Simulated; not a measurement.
# Cs4TlSbCl12: the cell at several levels of theory, part 2 of 2

Plane waves.

**3. r2SCAN: cell and atoms**

Start: the result of step 2.

Contents of input.yaml:

```yaml
crystal:
  lattice:
    - [7.649510973, 0.0, 0.0]
    - [0.0, 7.649510973, 0.0]
    - [0.0, 0.0, 10.9731438329]
  atoms:
    - { symbol: Cs, position: [0.5, 0.0, 0.7838774651] }
    - { symbol: Cs, position: [0.0, 0.5, 0.2161225349] }
    - { symbol: Cs, position: [0.5, 0.0, 0.2161225349] }
    - { symbol: Cs, position: [0.0, 0.5, 0.7838774651] }
    - { symbol: Tl, position: [0.0, 0.0, 0.0] }
    - { symbol: Sb, position: [0.5, 0.5, 0.5] }
    - { symbol: Cl, position: [0.0, 0.0, 0.7591561092] }
    - { symbol: Cl, position: [0.5, 0.5, 0.2790061444] }
    - { symbol: Cl, position: [0.723455581, 0.723455581, 0.5] }
    - { symbol: Cl, position: [0.2444004806, 0.2444004806, 0.0] }
    - { symbol: Cl, position: [0.723455581, 0.276544419, 0.5] }
    - { symbol: Cl, position: [0.2444004806, 0.7555995194, 0.0] }
    - { symbol: Cl, position: [0.0, 0.0, 0.2408438908] }
    - { symbol: Cl, position: [0.5, 0.5, 0.7209938556] }
    - { symbol: Cl, position: [0.276544419, 0.276544419, 0.5] }
    - { symbol: Cl, position: [0.7555995194, 0.7555995194, 0.0] }
    - { symbol: Cl, position: [0.276544419, 0.723455581, 0.5] }
    - { symbol: Cl, position: [0.7555995194, 0.2444004806, 0.0] }
kpoints:
  mp_grid: { grid: [4, 4, 2] }
hamiltonian:
  xc: r2scan
scf:
  occupations: { method: fermi_dirac, width: 0.02 }
relax:
  f_tol: 0.005
  cell: {}
output:
  write_density: true
  write_potential: true
  elf: true
  volumetric_format: npy
```

Log:

```text
Engine: dft, x86_64-unknown-linux-gnu
Pseudopotentials: kind: paw
Pseudopotential: Cs, paw, valence charge 9, recommended cutoff 500 eV (meta_gga), Cs.paw
Pseudopotential: Tl, paw, valence charge 13, recommended cutoff 500 eV (meta_gga), Tl.paw
Pseudopotential: Sb, paw, valence charge 15, recommended cutoff 500 eV (meta_gga), Sb.paw
Pseudopotential: Cl, paw, valence charge 7, recommended cutoff 500 eV (meta_gga), Cl.paw
Functional definition: r2SCAN
  parameter k0 = 0.174
  parameter k1 = 0.065
  parameter a1 = 4.9479
  exchange = r2scan_x(k0 = k0, k1 = k1, a1 = a1)
  correlation = r2scan_c
Crystal: 18 atoms, lattice volume = 642.094 Å³
Basis set: ecut = 500 eV, 16281 PW (Γ), exchange–correlation on 240×240×324 points (64 copies of the dense FFT grid, shifted against one another)
Bands: 92, of which v1, the nominal top of the filled ones, is band 74 counted from 1 (73 counted from 0)
Symmetry: 16 space group operations
Space group: P4/mmm (ITA 123), of the structure as read, at distance tolerance 8.6e-5 Å
k-points: 12 of 32
Non-local potential: Cs, projectors of the file, l = 0: 3, l = 1: 2, l = 2: 2, l = 3: 2
Non-local potential: Tl, projectors of the file, l = 0: 2, l = 1: 2, l = 2: 2, l = 3: 1
Non-local potential: Sb, projectors of the file, l = 0: 2, l = 1: 2, l = 2: 2, l = 3: 2
Non-local potential: Cl, projectors of the file, l = 0: 2, l = 1: 2, l = 2: 2
PAW form: soft (Blöchl's): semilocal exchange-correlation on the pseudo side does not see the compensation charge
PAW frozen core: Cs, regenerated for the run's functional (the file was generated under x = pbe(κ = 0.804, μ = 0.2195149727645171), c = pbe(β = 0.06672455060314922))
PAW frozen core: Tl, regenerated for the run's functional (the file was generated under x = pbe(κ = 0.804, μ = 0.2195149727645171), c = pbe(β = 0.06672455060314922))
PAW frozen core: Sb, regenerated for the run's functional (the file was generated under x = pbe(κ = 0.804, μ = 0.2195149727645171), c = pbe(β = 0.06672455060314922))
PAW frozen core: Cl, regenerated for the run's functional (the file was generated under x = pbe(κ = 0.804, μ = 0.2195149727645171), c = pbe(β = 0.06672455060314922))
PAW one-centre angular grid: Cs, 302 points (default); XC on 160 Gauss nodes
PAW one-centre angular grid: Tl, 590 points (default); XC on 160 Gauss nodes
PAW one-centre angular grid: Sb, 590 points (default); XC on 160 Gauss nodes
PAW one-centre angular grid: Cl, 302 points (default); XC on 160 Gauss nodes
Initial density: superposition of atomic densities (neutral atoms: chi_scale 0, normalization atom), corrected by the library's trained network
Initial wavefunctions: pseudopotential atomic-orbital guess
Functional: x = r2scan, c = r2scan; τ floored in thin density (d = 2e-4 eV/Å³)
SCF iter   1: F=—  HF=-53732.249891 eV  |F-HF|=—  |Δ(HF+E_count)|=         —  Δρ=5.16e-3  dr2=2.84e-1  dr2_τ=9.48e-2  ethr=1.77e-3  ⟨swp⟩=8.7  Hψ=5571  notcnv=0  defer=39
preconditioner: auto → Resta (q_TF=auto, 2.136 Å⁻¹)  ε∞=2.8  [insulator: Δε(μ)=1.868 eV  Ē_g=12.347 eV  σ=0.020 eV  W_gap=1.00  n_scr=106 (ndim 8)  ℏωp=16.7 eV  f_vac=0.100  D(μ)=0.00/eV (n_scr^D=0)  ε∞_Penn≈2.8]
SCF iter   2: F=—  HF=-53732.286022 eV  |F-HF|=—  |Δ(HF+E_count)|=   3.61e-2  Δρ=2.63e-3  dr2=7.01e-2  dr2_τ=1.26e-3  ethr=1.92e-4  ⟨swp⟩=3.2  Hψ=1922  notcnv=0  defer=154
SCF iter   3: F=—  HF=-53732.261101 eV  |F-HF|=—  |Δ(HF+E_count)|=   2.49e-2  Δρ=6.42e-4  dr2=5.75e-3  dr2_τ=3.84e-4  ethr=4.74e-5  ⟨swp⟩=3.8  Hψ=1846  notcnv=0  defer=154
SCF iter   4: F=—  HF=-53732.260461 eV  |F-HF|=—  |Δ(HF+E_count)|=   6.41e-4  Δρ=2.10e-4  dr2=7.57e-4  dr2_τ=4.15e-5  ethr=3.88e-6  ⟨swp⟩=2.6  Hψ=1958  notcnv=0  defer=155
SCF iter   5: F=—  HF=-53732.260391 eV  |F-HF|=—  |Δ(HF+E_count)|=   6.96e-5  Δρ=7.87e-5  dr2=5.55e-5  dr2_τ=6.15e-6  ethr=5.11e-7  ⟨swp⟩=2.0  Hψ=1740  notcnv=0  defer=155
SCF iter   6: F=—  HF=-53732.260835 eV  |F-HF|=—  |Δ(HF+E_count)|=   4.44e-4  Δρ=2.13e-5  dr2=5.21e-6  dr2_τ=4.68e-7  ethr=3.75e-8  ⟨swp⟩=2.0  Hψ=1745  notcnv=0  defer=155
SCF iter   7: F=—  HF=-53732.260838 eV  |F-HF|=—  |Δ(HF+E_count)|=   3.11e-6  Δρ=9.22e-6  dr2=9.32e-7  dr2_τ=9.55e-8  ethr=3.52e-9  ⟨swp⟩=2.0  Hψ=1717  notcnv=0  defer=155
SCF iter   8: F=-53732.260839 eV  HF=-53732.260839 eV  |F-HF|=1.96e-8  |Δ(HF+E_count)|=   1.78e-7  Δρ=2.01e-6  dr2=4.87e-8  dr2_τ=3.36e-9  ethr=6.76e-11  ⟨swp⟩=8.4  Hψ=8501  notcnv=0
SCF 1 converged in 8 iterations: F = -53732.260839 eV  dr2 = 4.87e-8
relax step   1: F+E_penalty+E_count = -53732.26083859 eV  Δ(F+E_penalty+E_count) = +0.000e0 eV  max|allowed force component| = 2.410e-1 eV/Å  Δτ_max = 0.0000 Å  P = -1.128 GPa  Ω = 642.094 Å³  (8 SCF iters, dr2 threshold 1.00e-7 eV, accepted)
[... from here on, the SCF cycles and remarks between the steps are left out ...]
relax step   2: F+E_penalty+E_count = -53732.35621024 eV  Δ(F+E_penalty+E_count) = -9.537e-2 eV  max|allowed force component| = 1.353e-1 eV/Å  Δτ_max = 0.0103 Å  P = -0.271 GPa  Ω = 620.792 Å³  energy of the carried Pulay correction = +1.093e-3 eV  (6 SCF iters, dr2 threshold 1.80e-6 eV, accepted)
relax step   3: F+E_penalty+E_count = -53732.41611656 eV  Δ(F+E_penalty+E_count) = -5.991e-2 eV  max|allowed force component| = 8.542e-2 eV/Å  Δτ_max = 0.0697 Å  P = +0.124 GPa  Ω = 587.153 Å³  energy of the carried Pulay correction = +2.896e-3 eV  (7 SCF iters, dr2 threshold 1.14e-6 eV, accepted)
relax step   4: F+E_penalty+E_count = -53732.42238886 eV  Δ(F+E_penalty+E_count) = -6.272e-3 eV  max|allowed force component| = 3.136e-2 eV/Å  Δτ_max = 0.0296 Å  P = +0.039 GPa  Ω = 584.561 Å³  energy of the carried Pulay correction = +3.039e-3 eV  (6 SCF iters, dr2 threshold 4.56e-7 eV, accepted)
relax step   5: F+E_penalty+E_count = -53732.42385088 eV  Δ(F+E_penalty+E_count) = -1.462e-3 eV  max|allowed force component| = 1.654e-2 eV/Å  Δτ_max = 0.0226 Å  P = -0.014 GPa  Ω = 584.492 Å³  energy of the carried Pulay correction = +3.043e-3 eV  (7 SCF iters, dr2 threshold 6.15e-8 eV, accepted)
relax step   6: F+E_penalty+E_count = -53732.42331093 eV  Δ(F+E_penalty+E_count) = +5.400e-4 eV  max|allowed force component| = 4.875e-2 eV/Å  Δτ_max = 0.0171 Å  P = -0.005 GPa  Ω = 583.642 Å³  energy of the carried Pulay correction = +3.090e-3 eV  (7 SCF iters, dr2 threshold 1.71e-8 eV, rejected (line search))
relax step   7: F+E_penalty+E_count = -53732.42432124 eV  Δ(F+E_penalty+E_count) = -4.704e-4 eV  max|allowed force component| = 7.614e-3 eV/Å  Δτ_max = 0.0065 Å  P = -0.004 GPa  Ω = 584.382 Å³  energy of the carried Pulay correction = +3.049e-3 eV  (8 SCF iters, accepted)
relax step   8: F+E_penalty+E_count = -53732.42436150 eV  Δ(F+E_penalty+E_count) = -4.027e-5 eV  max|allowed force component| = 3.243e-3 eV/Å  Δτ_max = 0.0024 Å  P = -0.000 GPa  Ω = 584.393 Å³  energy of the carried Pulay correction = +3.049e-3 eV  (6 SCF iters, dr2 threshold 3.62e-9 eV, accepted)
relax step   9: F+E_penalty+E_count = -53732.42146484 eV  Δ(F+E_penalty+E_count) = +2.897e-3 eV  max|allowed force component| = 2.922e-3 eV/Å  Δτ_max = 0.0000 Å  P = -0.001 GPa  Ω = 584.393 Å³  stress off target by 4.57e-3 GPa  SCF on the basis re-selected at this cell (its energy is not comparable with the rows above)  (5 SCF iters)
basis re-selected at this cell: Δ(F+E_penalty+E_count) = +2.897e-3 eV, ΔP = -0.001 GPa vs the last step (what re-selecting the basis moved, of the pressure what is left beyond the Pulay correction that the steps carried, after the strain that the cell walked since its last selection, with what the two solves' SCF thresholds leave and, on support functions, any second-order correction that the steps lacked; it is no measure of the basis error at this ecutwfc). The dense FFT grid was sized anew with the basis: this SCF ran on 60×60×80 points, the steps before it on 60×60×81, so part of this shift can come from that change (see relax.cell in the input reference). This SCF's stress stands 4.57e-3 GPa from its target on what of the cell is left free (relax.cell.stress_tol is 5.00e-2 GPa) and its largest allowed force component is 2.92e-3 eV/Å (relax.f_tol is 5.00e-3 eV/Å): within both
SCF converged after 5 iterations
Free energy (F): -53732.421465 eV
Harris-Foulkes:  -53732.421465 eV  (|F-HF|=7.28e-12)
Internal energy: -53732.421465 eV  (E = F + TS)
E sigma→0 (E₀):  -53732.421465 eV
Fermi energy:    2.787557 eV
--- Per-component energies (eV) ---
  E_band       = -891.987391
  E_kinetic    = 3045.316393
  E_local      = -8474.371732  (includes V_loc(G=0)·N_el)
  E_nonlocal   = 1145.494171
  E_hartree    = 3258.722165
  E_xc         = -2240.592836
  E_vxc        = -2420.427886  (∫ρ·V_xc dr)
  E_paw        = -43182.076060  (= ΣΔE_a)
  E_vpaw       = -835.921563  (= ΣTr[D̂ρ^β])
  E_aug_tail   = 0.000463  (compensation charges beyond the density's cutoff)
  E_vtau       = 130.478677  (kinetic-family band-sum trace: ∫τ·v_τ [+ j·A + Jᵃ·Aᵃ] dr)
  E_ewald      = -7285.022462
  E_core_change = 0.108433  (= ΣΔE_core)
  E_smearing   = -0.000000  (= −TS)
  E_closure    = 0.000000  (closes the sum)
  Σ components = -53732.421465   (vs F -53732.421465, Δ=0.00e0)
--- Forces (eV/Å), atoms counted from 1 ---
  atom   1  Cs    -0.00000000     0.00000000     0.00020529
  atom   2  Cs    -0.00000000     0.00000000    -0.00020529
  atom   3  Cs     0.00000000     0.00000000    -0.00020529
  atom   4  Cs    -0.00000000     0.00000000     0.00020529
  atom   5  Tl     0.00000000    -0.00000000    -0.00000000
  atom   6  Sb    -0.00000000    -0.00000000     0.00000000
  atom   7  Cl    -0.00000000     0.00000000    -0.00184053
  atom   8  Cl    -0.00000000    -0.00000000     0.00292235
  atom   9  Cl     0.00091583     0.00091583    -0.00000000
  atom  10  Cl     0.00009463     0.00009463    -0.00000000
  atom  11  Cl     0.00091583    -0.00091583     0.00000000
  atom  12  Cl     0.00009463    -0.00009463     0.00000000
  atom  13  Cl     0.00000000     0.00000000     0.00184053
  atom  14  Cl     0.00000000    -0.00000000    -0.00292235
  atom  15  Cl    -0.00091583    -0.00091583     0.00000000
  atom  16  Cl    -0.00009463    -0.00009463     0.00000000
  atom  17  Cl    -0.00091583     0.00091583    -0.00000000
  atom  18  Cl    -0.00009463     0.00009463    -0.00000000
  max |Σ_I F_I| component: 1.73e-18 eV/Å
--- Stress (GPa, compression-positive) ---
        0.000882       0.000000       0.000000
        0.000000       0.000882       0.000000
        0.000000       0.000000      -0.004573
  P = ⅓ Tr σ = -0.0009 GPa (-0.009 kbar)
--- Band table (eV; the first three rows and the last of 12) ---
  k-point 0: bands = ["-28.7975", "-28.7962", "-28.7189", "-28.7172", "-28.7172", "-17.6076", "-17.5937", "-17.5921", "-17.5832", "-14.2983", "-13.0991", "-13.0797", "-13.0797", "-12.6083", "-12.5565", "-11.5897", "-11.2499", "-11.1968", "-11.1968", "-11.1958", "-11.0356", "-7.6624", "-7.6524", "-7.6524", "-7.5194", "-7.5010", "-6.8926", "-4.3085", "-4.2591", "-4.2591", "-4.1759", "-4.1759", "-4.1297", "-4.0944", "-4.0944", "-4.0780", "-4.0515", "-4.0515", "-4.0203", "-2.8932", "-2.8932", "-2.8547", "-2.7315", "-1.0413", "-0.7874", "-0.7874", "-0.5599", "-0.2894", "-0.0598", "-0.0598", "-0.0511", "0.0496", "0.1603", "0.1603", "0.1715", "0.1715", "0.2172", "0.5817", "0.5817", "0.7909", "0.8262", "1.1933", "1.1933", "1.3334", "1.4547", "1.4547", "1.5239", "1.7533", "1.7676", "1.7676", "1.8346", "1.8346", "1.9969", "2.1630", "3.3967", "5.1471", "7.5569", "7.5569", "7.6680", "8.2684", "8.6159", "8.6975", "9.5441", "9.5441", "9.5685", "9.6281", "9.8181", "9.8439", "9.8526", "9.8526", "9.9560", "10.3721"]
[... 3 lines left out ...]
--- Relaxed structure (8 steps of the walk, 7 accepted, 1 SCFs on fresh bases) ---
  F+E_penalty+E_count = -53732.42146484 eV   max|allowed force component| = 2.922e-3 eV/Å   (the final SCF, on the basis selected at the relaxed cell)
  cell:  # Å, volume = 584.3934 Å³
    - [7.468641512915708, 9.392273021867549e-34, 0.0]
    - [9.392273021867549e-34, 7.468641512915708, 0.0]
    - [0.0, 0.0, 10.476641421744038]
  atoms:
    - { symbol: Cs, position: [0.5, 2.362247243238478e-20, 0.7740872506805785] }
    - { symbol: Cs, position: [-7.874157477460291e-21, 0.5, 0.2259127493194217] }
    - { symbol: Cs, position: [0.5, 2.3622472432384798e-20, 0.2259127493194217] }
    - { symbol: Cs, position: [-7.874157477460278e-21, 0.5, 0.7740872506805785] }
    - { symbol: Tl, position: [-7.87415747746014e-21, 2.3622472432384873e-20, 5.928303806069604e-20] }
    - { symbol: Sb, position: [0.5, 0.5, 0.5000000000000001] }
    - { symbol: Cl, position: [-7.874157477460505e-21, 2.3622472432384603e-20, 0.7491238144779905] }
    - { symbol: Cl, position: [0.5, 0.5, 0.27132415192287124] }
    - { symbol: Cl, position: [0.7270244918314748, 0.7270244918314748, 0.5000000000000001] }
    - { symbol: Cl, position: [0.24692329102818117, 0.24692329102818117, 5.928303806069604e-20] }
    - { symbol: Cl, position: [0.7270244918314748, 0.27297550816852517, 0.5000000000000001] }
    - { symbol: Cl, position: [0.24692329102818117, 0.753076708971819, 5.928303806069604e-20] }
    - { symbol: Cl, position: [-7.87415747746039e-21, 2.3622472432384654e-20, 0.2508761855220095] }
    - { symbol: Cl, position: [0.5, 0.5, 0.7286758480771289] }
    - { symbol: Cl, position: [0.27297550816852517, 0.27297550816852517, 0.5000000000000001] }
    - { symbol: Cl, position: [0.753076708971819, 0.753076708971819, 5.928303806069604e-20] }
    - { symbol: Cl, position: [0.27297550816852517, 0.7270244918314748, 0.5000000000000001] }
    - { symbol: Cl, position: [0.753076708971819, 0.24692329102818117, 5.928303806069604e-20] }
```

Wall time 19 s (1 × NVIDIA H100 80GB HBM3 with 4 threads of AMD EPYC 7R13 (Zen 3), shared host); peak host memory 2.2 GiB.

Step by step:

| step | energy change (meV/atom) | largest force (eV/Å) | pressure (GPa) | volume (Å³/atom) |
| --- | --- | --- | --- | --- |
| 1 | 0.0 | 0.2410 | -1.13 | 35.672 |
| 2 | -5.3 | 0.1353 | -0.27 | 34.488 |
| 3 | -8.6 | 0.0854 | 0.12 | 32.620 |
| 4 | -9.0 | 0.0314 | 0.04 | 32.476 |
| 5 | -9.1 | 0.0165 | -0.01 | 32.472 |
| 6* | -9.0 | 0.0487 | 0.00 | 32.425 |
| 7 | -9.1 | 0.0076 | 0.00 | 32.466 |
| 8 | -9.1 | 0.0032 | 0.00 | 32.466 |
| 9 | -8.9 | 0.0029 | 0.00 | 32.466 |

A star marks a trial step that the optimiser took back.

Step 9 solves the same cell on a plane-wave basis chosen anew, so the energy can jump there without a move.

The table lists every geometry solved, with passes on a fresh basis, whose energies don't compare exactly with the rows above.

|  | before | after | change |
| --- | --- | --- | --- |
| a (Å) | 7.650 | 7.469 | -2.36 % |
| c (Å) | 10.973 | 10.477 | -4.52 % |
| volume (Å³/atom) | 35.672 | 32.466 | -8.99 % |
| shortest distance (Å) | 2.417 | 2.396 | -0.89 % |
| space group | P4/mmm | P4/mmm | same |

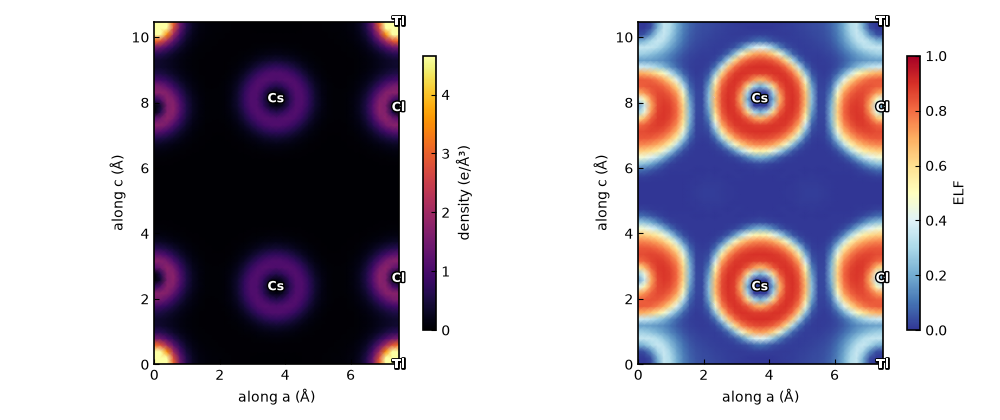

Density (left) and ELF (right) in a lattice plane of the grid's cell (edges 7.47 and 10.48 Å, at 0.000 of the third edge), which holds Cs and Tl and Cl. Only atoms in the plane are labelled; the density scale stops at 4.66 e/Å³. Both are smooth fields of the valence electrons: close to the nuclei they are not physical.

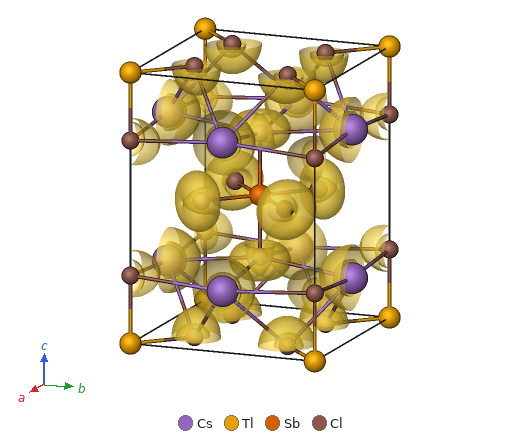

Surface of ELF = 0.83, drawn in one cell.

Maxima of ELF outside the ion cores: 0.91 beside Cl, off the lines to its neighbours, 0.8 Å from Cl; 0.89 in the shell around Cl, 0.8 Å from Cl.

**4. Results**

This closing draws on all 2 parts.

| level | a (Å) | c (Å) | volume (Å³/atom) | space group | SCF geometries |
| --- | --- | --- | --- | --- | --- |
| PBE | 7.650 | 10.973 | 35.672 | P4/mmm | 8 |
| r2SCAN | 7.469 | 10.477 | 32.466 | P4/mmm | 9 |

In words: The first relaxation changed the volume by +3.0 % from the start. The volume runs from r2SCAN (least) to PBE (most), a spread of 9.9 %, or 3.2 % in length if all axes shared it alike.
